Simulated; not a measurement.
**CuPt: how the settings move a single-point run**

Question: which choices in the input matter for CuPt?

Method: reference: DFT, PBE, all-electron LAPW, scalar-relativistic.

5 further runs of the same task are left out: 4 that didn't finish, 1 set aside as unsound or not needed. Runs told in other sessions of the task aren't counted.

## Step 1: The system as given

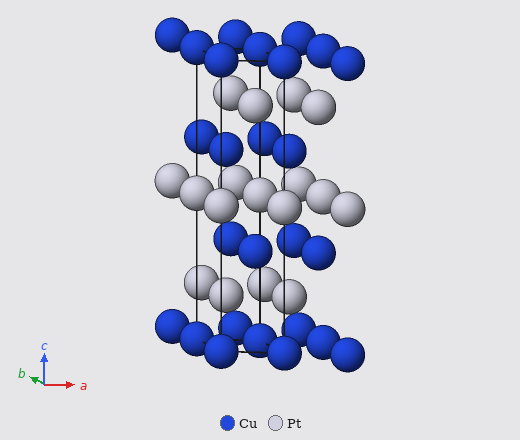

Start, viewed slightly off an axis; copper blue, platinum light grey. 2×2×1 cells are drawn. Atoms on the faces are drawn again on the opposite ones. The cell drawn here is the conventional one.

Coordinates:

```
CELL_PARAMETERS angstrom
1.36230 0.78652 4.24445
-1.36230 0.78652 4.24445
0.00000 -1.57305 4.24445
ATOMIC_POSITIONS crystal
Cu 0.00000 0.00000 0.00000
Pt 0.50000 0.50000 0.50000
```

## Step 2: Baseline

input.yaml

```yaml
crystal:
  lattice:
    - [1.3622969706, 0.7865225227, 4.24445499]
    - [-1.3622969706, 0.7865225227, 4.24445499]
    - [0.0, -1.5730450454, 4.24445499]
  atoms:
    - { symbol: Cu, position: [0.0, 0.0, 0.0] }
    - { symbol: Pt, position: [0.5, 0.5, 0.5] }
kpoints:
  mp_grid: { grid: [13, 13, 13] }
scf:
  occupations: { method: fermi_dirac, width: 0.05 }
hamiltonian:
  xc: pbe
  pseudopotentials: { kind: all_electron, lapw: { basis_error: 0.001 } }
output:
  forces: true
  stress: true
  eigenvalues: true
  populations: true
```

Launch:

```bash
dft run input.yaml --threads 1 --pin off --max-ram 2048MiB --backend cpu --events-out ev --progress --plain --runs-dir out
```

The main lines of its log:

```text
[...]
Basis set: ecut = 287.59867998947584 eV, 299 PW (Γ), FFT grids on a1−a3, a2−a3, a3, exchange–correlation at level 2
[...]
k-points: 231 of 2197
[...]
SCF iter   1: F=—  HF=-545993.061960 eV  |F-HF|=—  |Δ(HF+E_count)|=         —  Δρ=4.31e-2  dr2=4.44e-1  ethr=7.27e-4  ⟨swp⟩=2.3  Hψ=54628  notcnv=0
preconditioner: auto → Kerker (q_TF=auto, 3.120 Å⁻¹)  [metal: Δε(μ)=0.007 eV  Ē_g=12.407 eV  σ=0.050 eV  W_gap=0.04  n_scr=16 (ndim 8)  ℏωp=32.6 eV  f_vac=0.000  D(μ)=1.83/eV (n_scr^D=22)]
SCF iter   2: F=—  HF=-545994.849696 eV  |F-HF|=—  |Δ(HF+E_count)|=    1.79e0  Δρ=4.31e-2  dr2=1.15e0  ethr=7.27e-4  ⟨swp⟩=3.0  Hψ=28212  notcnv=0
[...]
SCF iter  11: F=—  HF=-545991.919858 eV  |F-HF|=—  |Δ(HF+E_count)|=   1.92e-6  Δρ=3.07e-5  dr2=7.53e-7  ethr=1.07e-8  ⟨swp⟩=2.0  Hψ=24841  notcnv=0
SCF iter  12: F=-545991.919858 eV  HF=-545991.919858 eV  |F-HF|=1.72e-8  |Δ(HF+E_count)|=   2.04e-7  Δρ=7.90e-6  dr2=2.70e-8  ethr=1.23e-9  ⟨swp⟩=2.0  Hψ=24841  notcnv=0
[...]
SCF converged after 12 iterations
Free energy (F): -545991.919858 eV
[...]
E sigma→0 (E₀):  -545991.914158 eV
[...]
Fermi energy:    22.908979 eV
[...]
  P = ⅓ Tr σ = 5.6018 GPa (56.018 kbar)
[...]
```

Wall time 1.7 min (1 thread of Arm Neoverse V1, shared host); peak memory 0.89 GiB.

## Step 3: Changing settings: xc revpbe

input.yaml, as its differences from that of step 2:

```diff
@@ -13,3 +13,3 @@
 hamiltonian:
-  xc: pbe
+  xc: revpbe
   pseudopotentials: { kind: all_electron, lapw: { basis_error: 0.001 } }
```

Launch:

```bash
dft run input.yaml --threads 1 --pin off --max-ram 2048MiB --backend cpu --events-out ev --progress --plain --runs-dir out
```

Standard output:

```text
Cu: projections on atomic orbitals take those of the free atom 1s2 2s2 2p6 3s2 3p6 3d10 4s1, of charge +0.00 (hamiltonian.pseudopotentials.projection_atoms)
Pt: projections on atomic orbitals take those of the free atom 1s2 2s2 2p6 3s2 3p6 3d10 4s2 4p6 4d10 4f14 5s2 5p6 5d9 6s1, of charge +0.00 (hamiltonian.pseudopotentials.projection_atoms)
LAPW: plane waves up to 8.689 Å⁻¹, error target 1.0e-3 eV per atom; small_component_spin mean_spin; Cu in spheres of 1.291 Å, 19 of its electrons in bands, Dirac shells []; Pt in spheres of 1.351 Å, 42 of its electrons in bands, Dirac shells []
Engine: dft
Pseudopotentials: kind: all_electron
Pseudopotential: Cu, LAPW, valence charge 19, Koelling and Harmon's equation, gaussian nucleus
Pseudopotential: Pt, LAPW, valence charge 42, Koelling and Harmon's equation, gaussian nucleus
Functional definition: revPBE
  parameter kappa = 1.245
  parameter beta = 0.06672455060314922
  exchange = pbe_x(kappa = kappa, mu = beta*pi^2/3)
  correlation = pbe_c(beta = beta)
Crystal: 2 atoms, lattice volume = 27.287 Å³
Basis set: ecut = 287.63905541351875 eV, 299 PW (Γ), FFT grids on a1−a3, a2−a3, a3, exchange–correlation at level 2
Bands: 37, of which v1, the nominal top of the filled ones, is band 31 counted from 1 (30 counted from 0)
Symmetry: 12 space group operations
Space group: R-3m (ITA 166), of the structure as read, at distance tolerance 3.0e-5 Å
k-points: 231 of 2197
Non-local potential: Cu, projectors of the file, none
Non-local potential: Pt, projectors of the file, none
Initial density: superposition of atomic densities (chi_scale 0.1, normalization cell, long waves kept (reshape's long-wave potential 0.00 eV rms))
Initial wavefunctions: plane waves of lowest kinetic energy (no species holds an atomic orbital)
Functional: x = revpbe(κ = 1.245, μ = 0.2195149727645171), c = pbe(β = 0.06672455060314922)
iter 1 solved again at ethr=7.32e-4 eV; its pass at ethr=1.00e-1 eV (dr2=4.46e-1 eV) is discarded
SCF iter   1: F=—  HF=-546006.526436 eV  |F-HF|=—  |Δ(HF+E_count)|=         —  Δρ=4.31e-2  dr2=4.47e-1  ethr=7.32e-4  ⟨swp⟩=2.3  Hψ=54627  notcnv=0
preconditioner: auto → Kerker (q_TF=auto, 3.120 Å⁻¹)  [metal: Δε(μ)=0.005 eV  Ē_g=12.425 eV  σ=0.050 eV  W_gap=0.03  n_scr=16 (ndim 8)  ℏωp=32.6 eV  f_vac=0.000  D(μ)=1.82/eV (n_scr^D=22)]
SCF iter   2: F=—  HF=-546008.289021 eV  |F-HF|=—  |Δ(HF+E_count)|=    1.76e0  Δρ=4.31e-2  dr2=1.15e0  ethr=7.32e-4  ⟨swp⟩=3.0  Hψ=28227  notcnv=0
SCF iter   3: F=—  HF=-546005.695459 eV  |F-HF|=—  |Δ(HF+E_count)|=    2.59e0  Δρ=1.84e-2  dr2=1.83e-1  ethr=7.32e-4  ⟨swp⟩=2.3  Hψ=25187  notcnv=0
SCF iter   4: F=—  HF=-546005.498722 eV  |F-HF|=—  |Δ(HF+E_count)|=   1.97e-1  Δρ=1.61e-2  dr2=1.49e-1  ethr=2.99e-4  ⟨swp⟩=2.1  Hψ=25375  notcnv=0
SCF iter   5: F=—  HF=-546005.435062 eV  |F-HF|=—  |Δ(HF+E_count)|=   6.37e-2  Δρ=7.48e-3  dr2=2.13e-2  ethr=2.44e-4  ⟨swp⟩=2.0  Hψ=24501  notcnv=0
SCF iter   6: F=—  HF=-546005.422397 eV  |F-HF|=—  |Δ(HF+E_count)|=         —  Δρ=3.90e-3  dr2=7.29e-3  ethr=3.50e-5  ⟨swp⟩=2.0  Hψ=24841  notcnv=0
the basis was enlarged: its passes take 310.2 KiB over the memory plan, 1 of 1 planned eigensolver slots
iter 7 solved again at ethr=5.37e-7 eV; its pass at ethr=1.20e-5 eV (dr2=3.27e-4 eV) is discarded
SCF iter   7: F=—  HF=-546005.420878 eV  |F-HF|=—  |Δ(HF+E_count)|=   1.52e-3  Δρ=1.10e-3  dr2=3.27e-4  ethr=5.37e-7  ⟨swp⟩=2.0  Hψ=42350  notcnv=0
SCF iter   8: F=—  HF=-546005.420677 eV  |F-HF|=—  |Δ(HF+E_count)|=   2.01e-4  Δρ=3.78e-4  dr2=5.13e-5  ethr=5.36e-7  ⟨swp⟩=2.0  Hψ=24840  notcnv=0
SCF iter   9: F=—  HF=-546005.420682 eV  |F-HF|=—  |Δ(HF+E_count)|=   4.82e-6  Δρ=2.04e-4  dr2=3.06e-5  ethr=8.41e-8  ⟨swp⟩=2.0  Hψ=24840  notcnv=0
SCF iter  10: F=—  HF=-546005.420672 eV  |F-HF|=—  |Δ(HF+E_count)|=   1.03e-5  Δρ=9.10e-5  dr2=6.89e-6  ethr=5.02e-8  ⟨swp⟩=2.0  Hψ=24840  notcnv=0
SCF iter  11: F=—  HF=-546005.420670 eV  |F-HF|=—  |Δ(HF+E_count)|=   2.02e-6  Δρ=3.07e-5  dr2=7.73e-7  ethr=1.13e-8  ⟨swp⟩=2.0  Hψ=24840  notcnv=0
SCF iter  12: F=-546005.420670 eV  HF=-546005.420670 eV  |F-HF|=6.03e-8  |Δ(HF+E_count)|=   2.03e-7  Δρ=9.24e-6  dr2=4.73e-8  ethr=1.27e-9  ⟨swp⟩=2.0  Hψ=24840  notcnv=0
SCF 1 converged in 12 iterations: F = -546005.420670 eV  dr2 = 4.73e-8
SCF converged after 12 iterations
Free energy (F): -546005.420670 eV
Harris-Foulkes:  -546005.420670 eV  (|F-HF|=6.03e-8)
Internal energy: -546005.409334 eV  (E = F + TS)
E sigma→0 (E₀):  -546005.415002 eV
Entropy (-TS):   -0.011336 eV (-5.668 meV/atom)
Fermi energy:    22.989977 eV
--- Per-component energies (eV) ---
  E_band       = -3781.024073
  E_kinetic    = 614723.686522
  E_xc         = -11549.191007
  E_electrostatic = -1149179.904849  (all electrons and nuclei)
  E_smearing   = -0.011336  (= −TS)
  E_closure    = 0.000000  (closes the sum)
  E_atoms      = -545996.165340  (free atoms, spherical and without spin; not in F)
  Σ components = -546005.420670   (vs F -546005.420670, Δ=0.00e0)
  Basis errors (estimates in eV, not in F): energy 2.5e-4 per atom: plane waves 2.1e-4 (1.1e-4 summed), levels above the bands 1.8e-137, relativity 5.7e-8, radial functions 4.4e-5, core shells 2.3e-7; eigenvalues (radial functions only) 1.6e-6; not estimated: angular momenta, meshes, grids; target (lapw.basis_error) 1.0e-3; muffin-tin radii Cu 1.291 Å, Pt 1.351 Å
--- Forces (eV/Å), atoms counted from 1 ---
  atom   1  Cu    -0.00000000     0.00000000     0.00000000
  atom   2  Pt     0.00000000     0.00000000     0.00000000
  max |Σ_I F_I| component: 2.63e-30 eV/Å
--- Stress (GPa, compression-positive) ---
        8.461742      -0.000000       0.000000
       -0.000000       8.461742      -0.000000
        0.000000       0.000000       9.752387
  P = ⅓ Tr σ = 8.8920 GPa (88.920 kbar)
--- Band table (eV; the first three rows and the last of 231) ---
  k-point 0: bands = ["-280.1599", "-280.1599", "-280.0996", "-280.0844", "-280.0844", "-89.1924", "-75.3257", "-46.5517", "-46.4850", "-46.4850", "-43.8848", "-43.8782", "-43.8084", "-43.8084", "-43.7947", "-43.7925", "-43.7925", "-29.4523", "-29.4132", "-29.4132", "13.3582", "16.8171", "19.3469", "19.3469", "20.2382", "20.2382", "20.4472", "21.2898", "21.2898", "22.6624", "22.6624", "22.9290", "28.9334", "38.3477", "41.4920", "41.6058", "41.6058"]
  k-point 1: bands = ["-280.1599", "-280.1599", "-280.0996", "-280.0844", "-280.0844", "-89.1922", "-75.3240", "-46.5514", "-46.4872", "-46.4856", "-43.8846", "-43.8785", "-43.8084", "-43.8083", "-43.7947", "-43.7926", "-43.7925", "-29.4491", "-29.4388", "-29.4194", "13.5731", "16.9672", "19.2332", "19.4942", "20.1338", "20.2784", "20.4828", "21.2231", "21.3129", "21.6458", "22.6012", "24.1286", "28.9897", "38.6109", "40.2896", "41.3156", "41.4044"]
  k-point 2: bands = ["-280.1599", "-280.1599", "-280.0996", "-280.0844", "-280.0844", "-89.1916", "-75.3194", "-46.5507", "-46.4932", "-46.4871", "-43.8842", "-43.8791", "-43.8084", "-43.8082", "-43.7945", "-43.7929", "-43.7926", "-29.5094", "-29.4403", "-29.4367", "14.1879", "17.3716", "18.9692", "19.7647", "19.8903", "20.4036", "20.5693", "20.8046", "21.1379", "21.4007", "22.4319", "25.4584", "29.2417", "37.2502", "39.6898", "40.6180", "41.0485"]
  k-point 230: bands = ["-280.1599", "-280.1599", "-280.0996", "-280.0844", "-280.0844", "-89.1922", "-75.3240", "-46.5510", "-46.4872", "-46.4856", "-43.8846", "-43.8785", "-43.8084", "-43.8083", "-43.7947", "-43.7926", "-43.7925", "-29.4515", "-29.4389", "-29.4195", "14.9184", "16.7382", "19.1773", "19.4021", "19.7708", "20.2384", "20.6284", "20.6832", "21.0554", "21.1359", "21.9733", "22.1425", "35.7492", "38.5572", "39.0532", "41.3757", "42.0180"]
--- Löwdin populations: 2 sites ---
  site symbol       q [e]
     0     Cu     28.6478
     1     Pt     78.0737
  spilling = 0.002603 (of n_electrons = 107.000000)
```

Wall time 96 s (1 thread of Arm Neoverse V1, shared host); peak memory 0.89 GiB.

A change of functional puts the total energy on another scale; the pressure goes from 5.6 to 8.9 GPa. At this fixed cell a higher pressure means that this functional prefers a larger volume than the reference.

## Step 4: Side by side

```tsv
run	ending	energy change	pressure (GPa)	gap (eV)	force (eV/Å)	cycles	time
reference	converged	-	5.6	0.00	0.00	12	1.7 min
1: xc revpbe	converged	not comparable	8.9	0.00	0.00	12	96 s
```

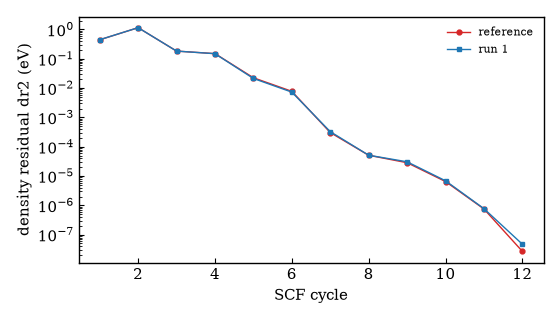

Residual by cycle in the longest SCF loop of each run; runs are numbered as in the table.

**Reading.** A change of functional puts the total energy on another scale; the pressure goes from 5.6 to 8.9 GPa. At this fixed cell a higher pressure means that this functional prefers a larger volume than the reference.
